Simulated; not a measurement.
## Geometry relaxation, with input and output: SiO2 (part 1 of 3)

- system: SiO2 (P2₁2₁2₁, 24 atoms in the cell)
- method: DFT, r2SCAN, plane-wave PAW, default files, scalar-relativistic, no spin polarisation

The structure derives from an entry of the Crystallography Open Database. It belongs to a series of runs on one base structure; here: functional r2SCAN, ions relaxed at fixed cell.

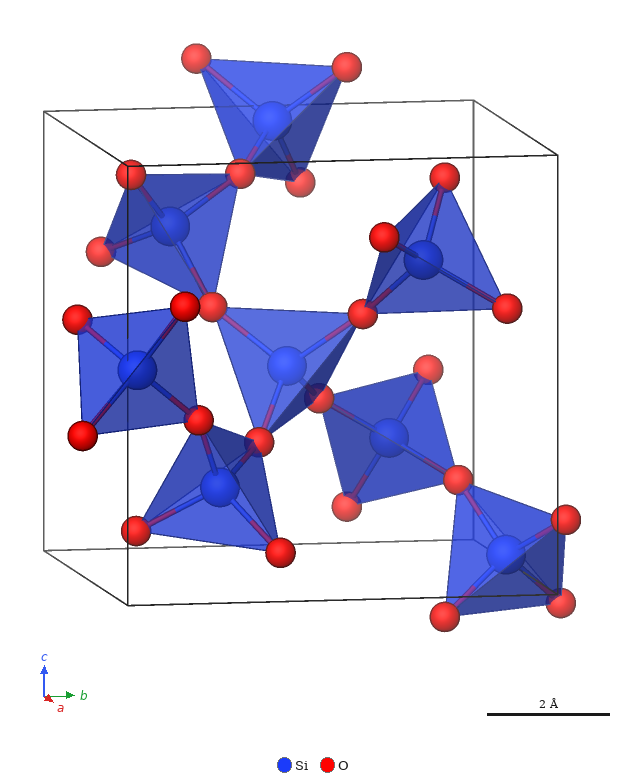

Figure 1. The structure as given in the input (polyhedral view of the cell of the calculation, seen slightly off an axis; polyhedra are completed across the faces of the cell).

Input
```yaml
crystal:
  lattice:
    - [7.09, 0.0, 0.0]
    - [0.0, 7.22, 0.0]
    - [0.0, 0.0, 7.3]
  atoms:
    - { symbol: Si, position: [0.475, 0.473, 0.468] }
    - { symbol: Si, position: [0.025, 0.527, 0.968] }
    - { symbol: Si, position: [0.525, 0.973, 0.032] }
    - { symbol: Si, position: [0.975, 0.027, 0.532] }
    - { symbol: Si, position: [0.728, 0.741, 0.734] }
    - { symbol: Si, position: [0.772, 0.259, 0.234] }
    - { symbol: Si, position: [0.272, 0.241, 0.766] }
    - { symbol: Si, position: [0.228, 0.759, 0.266] }
    - { symbol: O, position: [0.601, 0.625, 0.598] }
    - { symbol: O, position: [0.899, 0.375, 0.098] }
    - { symbol: O, position: [0.399, 0.125, 0.902] }
    - { symbol: O, position: [0.101, 0.875, 0.402] }
    - { symbol: O, position: [0.093, 0.115, 0.689] }
    - { symbol: O, position: [0.407, 0.885, 0.189] }
    - { symbol: O, position: [0.907, 0.615, 0.811] }
    - { symbol: O, position: [0.593, 0.385, 0.311] }
    - { symbol: O, position: [0.104, 0.685, 0.096] }
    - { symbol: O, position: [0.396, 0.315, 0.596] }
    - { symbol: O, position: [0.896, 0.185, 0.404] }
    - { symbol: O, position: [0.604, 0.815, 0.904] }
    - { symbol: O, position: [0.69, 0.08, 0.129] }
    - { symbol: O, position: [0.81, 0.92, 0.629] }
    - { symbol: O, position: [0.31, 0.58, 0.371] }
    - { symbol: O, position: [0.19, 0.42, 0.871] }
kpoints:
  mp_grid: { grid: [4, 4, 3] }
scf:
  occupations: { method: fermi_dirac, width: 0.01 }
hamiltonian:
  xc: r2scan
  pseudopotentials: { kind: paw }
output:
  forces: true
  stress: true
  populations: true
  efg: { quadrupole_moments_barn: { O: -0.02558 }, contact_densities: true }
  write_density: true
  write_potential: true
  elf: true
  volumetric_format: npy
relax:
  f_tol: 0.02
  max_steps: 60
```

Run as:
```bash
dft run input.yaml --threads 4 --pin off --max-ram 8192MiB --backend cpu --events-out ev --progress --plain --runs-dir out
```

The program's output
```
Warning: output.stress: scf.convergence.dr2_threshold = 1e-7 eV (the SCF's general default) is looser than the 2.4e-9 eV advised for a printed stress (1e-10 eV for each atom of the cell: 24). What an SCF threshold leaves in a stress goes as its square root, and in the free energy as the threshold itself, and one threshold admits the most on a small cell: of the crystals measured, under no hybrid functional and no lock of the moments, on runs that ended without the residual-converged pass, on stresses that held no estimate of that error, the worst erred by over 100 MPa in a component at 1e-7 eV an atom and by under 5 at 1e-10. Every solve of this run answers to scf.convergence.dr2_threshold, and the tensor of one is reported: a single SCF on the reported geometry and on this run's grids (its basis.xc_grid and basis.ecutrho_ratio typed), with scf.convergence.dr2_threshold at 2.4e-9 eV or tighter, prints it and tightens no other solve. Else set scf.convergence.dr2_threshold to 2.4e-9 eV or tighter. The threshold is an SCF's pass mark: one that does not reach it within its budget of iterations ends unconverged, or closes short of it on a stop that the run arms, and scf.convergence.dr2_threshold's page says what that costs each kind of run
Engine: dft, aarch64-unknown-linux-gnu
Pseudopotentials: kind: paw
Pseudopotential: Si, paw, valence charge 4, recommended cutoff 500 eV (meta_gga), Si.paw
Pseudopotential: O, paw, valence charge 6, recommended cutoff 500 eV (meta_gga), O.paw
Functional definition: r2SCAN
  parameter k0 = 0.174
  parameter k1 = 0.065
  parameter a1 = 4.9479
  exchange = r2scan_x(k0 = k0, k1 = k1, a1 = a1)
  correlation = r2scan_c
Crystal: 24 atoms, lattice volume = 373.686 Å³
Basis set: ecut = 500 eV, 9489 PW (Γ), exchange–correlation on 216×216×216 points (64 copies of the dense FFT grid, shifted against one another)
Bands: 88, of which v1, the nominal top of the filled ones, is band 64 counted from 1 (63 counted from 0)
Symmetry: 4 space group operations
Space group: P212121 (ITA 19), of the structure as read, at distance tolerance 7.2e-5 Å
k-points: 18 of 48 (time reversal used)
Non-local potential: Si, projectors of the file, l = 0: 2, l = 1: 2, l = 2: 2
Non-local potential: O, projectors of the file, l = 0: 2, l = 1: 2, l = 2: 1
PAW form: soft (Blöchl's): semilocal exchange-correlation on the pseudo side does not see the compensation charge
PAW frozen core: Si, regenerated for the run's functional (the file was generated under x = pbe(κ = 0.804, μ = 0.2195149727645171), c = pbe(β = 0.06672455060314922))
PAW frozen core: O, regenerated for the run's functional (the file was generated under x = pbe(κ = 0.804, μ = 0.2195149727645171), c = pbe(β = 0.06672455060314922))
PAW one-centre angular grid: Si, 302 points (default); XC on 160 Gauss nodes
PAW one-centre angular grid: O, 302 points (default); XC on 160 Gauss nodes
Initial density: superposition of atomic densities (neutral atoms: chi_scale 0, normalization atom), corrected by the library's trained network
Initial wavefunctions: pseudopotential atomic-orbital guess
Functional: x = r2scan, c = r2scan; τ floored in thin density (d = 2e-4 eV/Å³)
SCF iter   1: F=—  HF=-14238.657542 eV  |F-HF|=—  |Δ(HF+E_count)|=         —  Δρ=6.58e-3  dr2=1.57e-1  dr2_τ=2.17e0  ethr=1.77e-3  ⟨swp⟩=7.9  Hψ=8387  notcnv=0  defer=55
preconditioner: auto → Resta (q_TF=auto, 2.282 Å⁻¹)  ε∞=2.5  [insulator: Δε(μ)=6.284 eV  Ē_g=17.767 eV  σ=0.010 eV  W_gap=1.00  n_scr=80 (ndim 8)  ℏωp=21.7 eV  f_vac=0.278  D(μ)=0.00/eV (n_scr^D=0)  ε∞_Penn≈2.5]
SCF iter   2: F=—  HF=-14239.326217 eV  |F-HF|=—  |Δ(HF+E_count)|=   6.69e-1  Δρ=4.22e-3  dr2=4.11e-2  dr2_τ=3.73e-3  ethr=1.22e-4  ⟨swp⟩=3.1  Hψ=3188  notcnv=0  defer=333
SCF iter   3: F=—  HF=-14239.321609 eV  |F-HF|=—  |Δ(HF+E_count)|=   4.61e-3  Δρ=6.26e-4  dr2=1.33e-3  dr2_τ=4.19e-4  ethr=3.21e-5  ⟨swp⟩=2.2  Hψ=2215  notcnv=0  defer=333
SCF iter   4: F=—  HF=-14239.322142 eV  |F-HF|=—  |Δ(HF+E_count)|=   5.33e-4  Δρ=1.90e-4  dr2=7.08e-5  dr2_τ=1.12e-5  ethr=1.04e-6  ⟨swp⟩=2.2  Hψ=2476  notcnv=0  defer=333
SCF iter   5: F=—  HF=-14239.322153 eV  |F-HF|=—  |Δ(HF+E_count)|=   1.09e-5  Δρ=7.17e-5  dr2=1.29e-5  dr2_τ=2.12e-6  ethr=5.53e-8  ⟨swp⟩=2.0  Hψ=2390  notcnv=0  defer=333
SCF iter   6: F=-14239.322157 eV  HF=-14239.322157 eV  |F-HF|=9.81e-9  |Δ(HF+E_count)|=   3.57e-6  Δρ=2.41e-5  dr2=2.26e-6  dr2_τ=6.20e-8  ethr=7.81e-9  ⟨swp⟩=10.7  Hψ=13029  notcnv=0
SCF 1 converged in 6 iterations: F = -14239.322157 eV  dr2 = 2.26e-6
  Residual-converged pass: ⟨swp⟩=1.0  Hψ=1656  notcnv=0  max |occ|·‖R‖ = 7.0e-9 eV (tolerance 1.0e-8 eV)  dr2=2.26e-6  dr2_τ=6.20e-8  dr2_onsite=8.66e-8  max |Δocc| = 0.0e0
  greatest PAW one-centre occupation: 0.871 electrons in one spin orbital (limit 2), on the O atom at site 22 (counted from 0), in its partial waves of l = 0
relax step   1: F+E_penalty+E_count = -14239.32215672 eV  Δ(F+E_penalty+E_count) = +0.000e0 eV  max|allowed force component| = 2.550e0 eV/Å  Δτ_max = 0.0000 Å  (6 SCF iters, dr2 threshold 1.00e-5 eV, accepted)
Initial density: handed on by an earlier stage of this run
Initial wavefunctions: those handed on with the density
iter 1 solved again at ethr=9.28e-5 eV; its pass at ethr=3.10e-3 eV (dr2=1.19e-1 eV) is discarded
SCF iter   1: F=—  HF=-14240.015076 eV  |F-HF|=—  |Δ(HF+E_count)|=         —  Δρ=6.47e-3  dr2=1.23e-1  dr2_τ=6.91e-1  ethr=9.28e-5  ⟨swp⟩=1.4  Hψ=5036  notcnv=0  defer=335
preconditioner: auto → Resta (q_TF=auto, 2.282 Å⁻¹)  ε∞=2.5  [insulator: Δε(μ)=6.238 eV  Ē_g=17.698 eV  σ=0.010 eV  W_gap=1.00  n_scr=80 (ndim 8)  ℏωp=21.7 eV  f_vac=0.279  D(μ)=0.00/eV (n_scr^D=0)  ε∞_Penn≈2.5]
SCF iter   2: F=—  HF=-14239.984170 eV  |F-HF|=—  |Δ(HF+E_count)|=   3.09e-2  Δρ=3.18e-3  dr2=2.92e-2  dr2_τ=1.73e-3  ethr=9.28e-5  ⟨swp⟩=3.9  Hψ=2509  notcnv=0  defer=335
SCF iter   3: F=—  HF=-14239.979440 eV  |F-HF|=—  |Δ(HF+E_count)|=   4.73e-3  Δρ=1.20e-3  dr2=3.27e-3  dr2_τ=7.30e-4  ethr=2.28e-5  ⟨swp⟩=2.9  Hψ=2372  notcnv=0  defer=335
SCF iter   4: F=—  HF=-14239.979039 eV  |F-HF|=—  |Δ(HF+E_count)|=   4.02e-4  Δρ=3.10e-4  dr2=1.73e-4  dr2_τ=1.66e-5  ethr=2.56e-6  ⟨swp⟩=2.0  Hψ=2403  notcnv=0  defer=335
SCF iter   5: F=—  HF=-14239.979170 eV  |F-HF|=—  |Δ(HF+E_count)|=   1.31e-4  Δρ=5.89e-5  dr2=1.35e-5  dr2_τ=2.09e-6  ethr=1.35e-7  ⟨swp⟩=2.1  Hψ=2265  notcnv=0  defer=335
SCF iter   6: F=-14239.979174 eV  HF=-14239.979173 eV  |F-HF|=1.23e-6  |Δ(HF+E_count)|=   3.52e-6  Δρ=1.83e-5  dr2=1.18e-6  dr2_τ=7.88e-8  ethr=1.05e-8  ⟨swp⟩=10.9  Hψ=11531  notcnv=0
SCF 2 converged in 6 iterations: F = -14239.979174 eV  dr2 = 1.18e-6
[... from here on the iterations of each SCF are left out, up to the last one ...]
  Residual-converged pass: ⟨swp⟩=1.1  Hψ=1657  notcnv=0  max |occ|·‖R‖ = 7.0e-9 eV (tolerance 1.0e-8 eV)  dr2=1.18e-6  dr2_τ=7.88e-8  dr2_onsite=3.01e-8  max |Δocc| = 0.0e0
relax step   2: F+E_penalty+E_count = -14239.97917448 eV  Δ(F+E_penalty+E_count) = -6.570e-1 eV  max|allowed force component| = 1.521e0 eV/Å  Δτ_max = 0.0374 Å  (6 SCF iters, dr2 threshold 1.00e-4 eV, accepted)
preconditioner: auto → Resta (q_TF=auto, 2.282 Å⁻¹)  ε∞=2.5  [insulator: Δε(μ)=6.222 eV  Ē_g=17.672 eV  σ=0.010 eV  W_gap=1.00  n_scr=80 (ndim 8)  ℏωp=21.7 eV  f_vac=0.278  D(μ)=0.00/eV (n_scr^D=0)  ε∞_Penn≈2.5]
SCF 3 converged in 6 iterations: F = -14240.439601 eV  dr2 = 3.71e-6
relax step   3: F+E_penalty+E_count = -14240.43960071 eV  Δ(F+E_penalty+E_count) = -4.604e-1 eV  max|allowed force component| = 7.117e-2 eV/Å  Δτ_max = 0.0601 Å  (6 SCF iters, dr2 threshold 1.00e-4 eV, accepted)
preconditioner: auto → Resta (q_TF=auto, 2.282 Å⁻¹)  ε∞=2.5  [insulator: Δε(μ)=6.237 eV  Ē_g=17.698 eV  σ=0.010 eV  W_gap=1.00  n_scr=80 (ndim 8)  ℏωp=21.7 eV  f_vac=0.277  D(μ)=0.00/eV (n_scr^D=0)  ε∞_Penn≈2.5]
SCF 4 converged in 8 iterations: F = -14240.442920 eV  dr2 = 1.55e-8
relax step   4: F+E_penalty+E_count = -14240.44291995 eV  Δ(F+E_penalty+E_count) = -3.319e-3 eV  max|allowed force component| = 5.625e-3 eV/Å  Δτ_max = 0.0468 Å  (8 SCF iters, accepted)
preconditioner: auto → Resta (q_TF=auto, 2.282 Å⁻¹)  ε∞=2.5  [insulator: Δε(μ)=6.093 eV  Ē_g=17.550 eV  σ=0.010 eV  W_gap=1.00  n_scr=80 (ndim 8)  ℏωp=21.7 eV  f_vac=0.276  D(μ)=0.00/eV (n_scr^D=0)  ε∞_Penn≈2.5]
SCF 5 converged in 9 iterations: F = -14240.439811 eV  dr2 = 1.02e-8
relax step   5: F+E_penalty+E_count = -14240.43981135 eV  Δ(F+E_penalty+E_count) = +3.109e-3 eV  max|allowed force component| = 1.362e-1 eV/Å  Δτ_max = 0.1437 Å  (9 SCF iters, rejected (line search))
preconditioner: auto → Resta (q_TF=auto, 2.282 Å⁻¹)  ε∞=2.5  [insulator: Δε(μ)=6.169 eV  Ē_g=17.636 eV  σ=0.010 eV  W_gap=1.00  n_scr=80 (ndim 8)  ℏωp=21.7 eV  f_vac=0.277  D(μ)=0.00/eV (n_scr^D=0)  ε∞_Penn≈2.5]
SCF 6 converged in 9 iterations: F = -14240.444178 eV  dr2 = 4.68e-9
relax step   6: F+E_penalty+E_count = -14240.44417761 eV  Δ(F+E_penalty+E_count) = -1.258e-3 eV  max|allowed force component| = 2.724e-2 eV/Å  Δτ_max = 0.0271 Å  (9 SCF iters, accepted)
preconditioner: auto → Resta (q_TF=auto, 2.282 Å⁻¹)  ε∞=2.5  [insulator: Δε(μ)=6.162 eV  Ē_g=17.610 eV  σ=0.010 eV  W_gap=1.00  n_scr=80 (ndim 8)  ℏωp=21.7 eV  f_vac=0.277  D(μ)=0.00/eV (n_scr^D=0)  ε∞_Penn≈2.5]
SCF 7 converged in 9 iterations: F = -14240.445197 eV  dr2 = 4.08e-9
relax step   7: F+E_penalty+E_count = -14240.44519654 eV  Δ(F+E_penalty+E_count) = -1.019e-3 eV  max|allowed force component| = 6.209e-2 eV/Å  Δτ_max = 0.0975 Å  (9 SCF iters, accepted)
preconditioner: auto → Resta (q_TF=auto, 2.282 Å⁻¹)  ε∞=2.5  [insulator: Δε(μ)=6.239 eV  Ē_g=17.685 eV  σ=0.010 eV  W_gap=1.00  n_scr=80 (ndim 8)  ℏωp=21.7 eV  f_vac=0.277  D(μ)=0.00/eV (n_scr^D=0)  ε∞_Penn≈2.5]
SCF 8 converged in 7 iterations: F = -14240.446246 eV  dr2 = 4.20e-7
  Residual-converged pass: ⟨swp⟩=1.0  Hψ=1656  notcnv=0  max |occ|·‖R‖ = 7.0e-9 eV (tolerance 1.0e-8 eV)  dr2=4.20e-7  dr2_τ=4.74e-8  dr2_onsite=2.13e-8  max |Δocc| = 0.0e0
relax step   8: F+E_penalty+E_count = -14240.44624560 eV  Δ(F+E_penalty+E_count) = -1.049e-3 eV  max|allowed force component| = 2.273e-2 eV/Å  Δτ_max = 0.0406 Å  (7 SCF iters, dr2 threshold 3.86e-6 eV, accepted)
preconditioner: auto → Resta (q_TF=auto, 2.282 Å⁻¹)  ε∞=2.5  [insulator: Δε(μ)=6.244 eV  Ē_g=17.686 eV  σ=0.010 eV  W_gap=1.00  n_scr=80 (ndim 8)  ℏωp=21.7 eV  f_vac=0.277  D(μ)=0.00/eV (n_scr^D=0)  ε∞_Penn≈2.5]
SCF 9 converged in 8 iterations: F = -14240.447089 eV  dr2 = 4.04e-9
relax step   9: F+E_penalty+E_count = -14240.44708874 eV  Δ(F+E_penalty+E_count) = -8.431e-4 eV  max|allowed force component| = 3.452e-2 eV/Å  Δτ_max = 0.0242 Å  (8 SCF iters, accepted)
SCF 10 converged in 8 iterations: F = -14240.447934 eV  dr2 = 9.23e-9
relax step  10: F+E_penalty+E_count = -14240.44793396 eV  Δ(F+E_penalty+E_count) = -8.452e-4 eV  max|allowed force component| = 2.327e-2 eV/Å  Δτ_max = 0.0314 Å  (8 SCF iters, accepted)
preconditioner: auto → Resta (q_TF=auto, 2.282 Å⁻¹)  ε∞=2.5  [insulator: Δε(μ)=6.226 eV  Ē_g=17.681 eV  σ=0.010 eV  W_gap=1.00  n_scr=80 (ndim 8)  ℏωp=21.7 eV  f_vac=0.277  D(μ)=0.00/eV (n_scr^D=0)  ε∞_Penn≈2.5]
SCF 11 converged in 8 iterations: F = -14240.448465 eV  dr2 = 2.05e-8
relax step  11: F+E_penalty+E_count = -14240.44846507 eV  Δ(F+E_penalty+E_count) = -5.311e-4 eV  max|allowed force component| = 1.789e-2 eV/Å  Δτ_max = 0.0481 Å  (8 SCF iters, accepted)
NSCF: frozen V_eff on 18 k-points
the band table was solved once a step of the walk had ended and its energy, with any forces and stress, was formed, with the checks that follow a solve (9614 applications of the Hamiltonian). They found nothing against the state; the energy, forces and stress were not computed again (output.eigenvalues in the input reference)
iter 1 solved again at ethr=1.61e-11 eV; its pass at ethr=3.10e-3 eV (dr2=2.06e-8 eV) is discarded
SCF iter   1: F=—  HF=-14240.448465 eV  |F-HF|=—  |Δ(HF+E_count)|=         —  Δρ=2.39e-6  dr2=2.05e-8  dr2_τ=1.60e-9  ethr=1.61e-11  ⟨swp⟩=1.0  Hψ=4464  notcnv=0
preconditioner: auto → Resta (q_TF=auto, 2.282 Å⁻¹)  ε∞=2.5  [insulator: Δε(μ)=6.246 eV  Ē_g=17.680 eV  σ=0.010 eV  W_gap=1.00  n_scr=80 (ndim 8)  ℏωp=21.7 eV  f_vac=0.277  D(μ)=0.00/eV (n_scr^D=0)  ε∞_Penn≈2.5]
SCF iter   2: F=-14240.448465 eV  HF=-14240.448465 eV  |F-HF|=2.30e-8  |Δ(HF+E_count)|=   2.74e-8  Δρ=1.39e-6  dr2=9.18e-9  dr2_τ=3.28e-10  ethr=1.60e-11  ⟨swp⟩=7.1  Hψ=8023  notcnv=0
SCF 12 converged in 2 iterations: F = -14240.448465 eV  dr2 = 9.18e-9
```

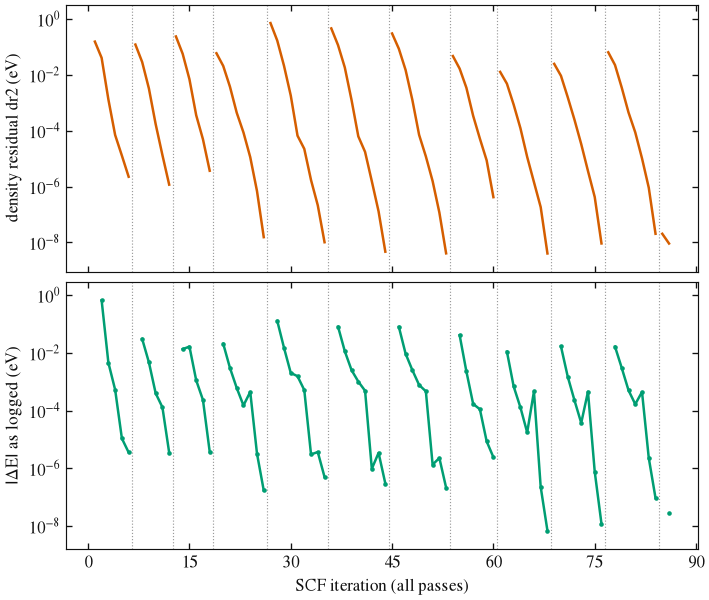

Figure 2. Convergence of the self-consistent field: density residual dr2 and size of the energy change against the SCF iteration. Dotted lines part the SCF passes that the log prints in full.

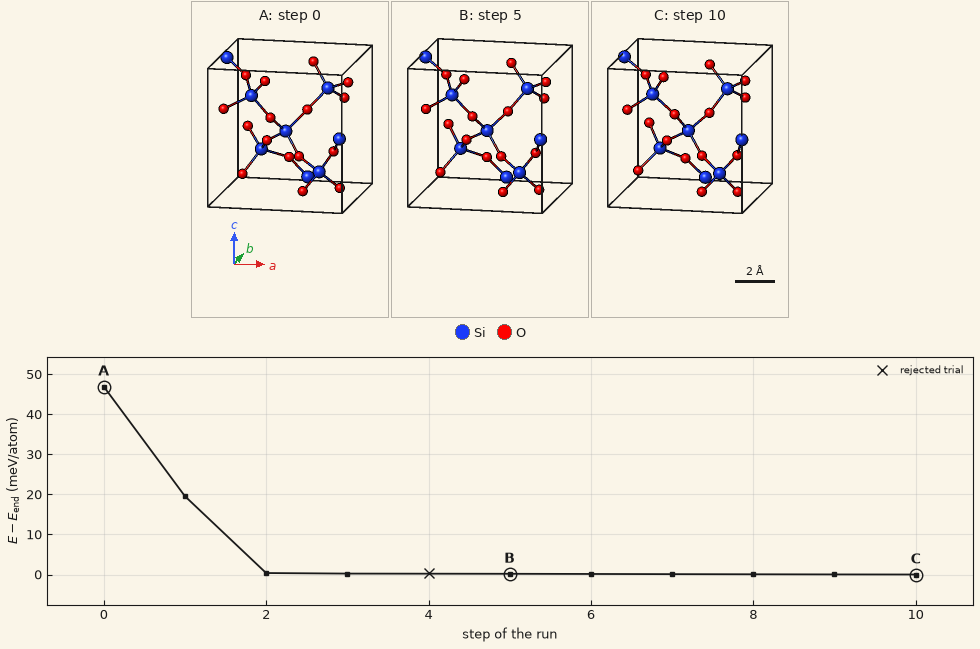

Figure 3. Frames of the relaxation (ball-and-stick view of the cell of the calculation, seen slightly off an axis) above the curves, on which the letters mark them (the first geometry is step 0 here and step 1 in the log).

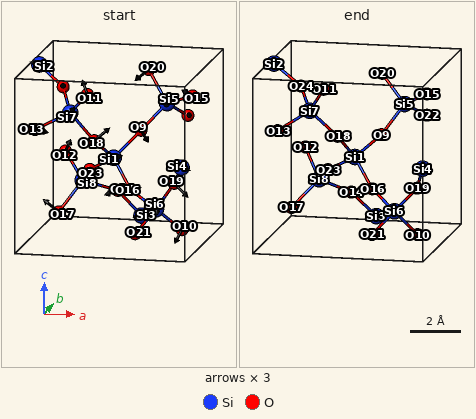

Figure 4. Before (left) and after (right) the relaxation, at one scale (ball-and-stick view of the cell of the calculation, seen slightly off an axis). The black arrows give the displacements, magnified 3 times. The largest moves, 0.28 Å, are those of O17, O18, O19 and O20. By element the largest moves are O 0.28 Å, Si 0.14 Å. The cell doesn't change. Among the contacts that change: Si1–O9 1.704 → 1.609 Å, Si1–O16 1.555 → 1.608 Å, Si5–O15 1.660 → 1.609 Å, Si1–O23 1.571 → 1.613 Å. Among the angles that change: Si3–O11–Si7 171.9° → 162.1°, Si3–O14–Si8 152.3° → 160.7°, Si2–O24–Si7 151.4° → 148.1°. The space group stays P2_12_12_1 (No. 19). Over 10 geometry steps the energy falls by 46.9 meV per atom. The largest force component goes from 2.6 to 0.018 eV/Å. The line search rejected the trial step at point 4 (counted from 0) and went back. (Atoms are counted from 1 in the order of the input.)

```
NSCF: frozen V_eff on 18 k-points
the band table was solved once a step of the walk had ended and its energy, with any forces and stress, was formed, with the checks that follow a solve (6712 applications of the Hamiltonian). They found nothing against the state; the energy, forces and stress were not computed again (output.eigenvalues in the input reference)
SCF converged after 2 iterations
Free energy (F): -14240.448465 eV
Harris-Foulkes:  -14240.448465 eV  (|F-HF|=2.30e-8)
Internal energy: -14240.448465 eV  (E = F + TS)
E sigma→0 (E₀):  -14240.448465 eV
Fermi energy:    3.376910 eV
--- Per-component energies (eV) ---
  E_band       = -886.025535
  E_kinetic    = 3239.802485
  E_local      = -9702.249558  (includes V_loc(G=0)·N_el)
  E_nonlocal   = 943.067983
  E_hartree    = 3626.836129
  E_xc         = -1598.522453
  E_vxc        = -2116.729892  (∫ρ·V_xc dr)
  E_paw        = -6736.050755  (= ΣΔE_a)
  E_vpaw       = -637.584182  (= ΣTr[D̂ρ^β])
  E_aug_tail   = 0.016870  (compensation charges beyond the density's cutoff)
  E_vtau       = 133.977466  (kinetic-family band-sum trace: ∫τ·v_τ [+ j·A + Jᵃ·Aᵃ] dr)
  E_ewald      = -4012.226647
  E_core_change = -1.122519  (= ΣΔE_core)
  E_smearing   = -0.000000  (= −TS)
  E_closure    = -0.000000  (closes the sum)
  Σ components = -14240.448465   (vs F -14240.448465, Δ=0.00e0)
```

Cost: the run behind this (24 atoms in its input) took 12 min on 4 threads of Arm Neoverse N1, with a peak memory of 2.2 GiB. The host was shared with other jobs. The program was a development build.
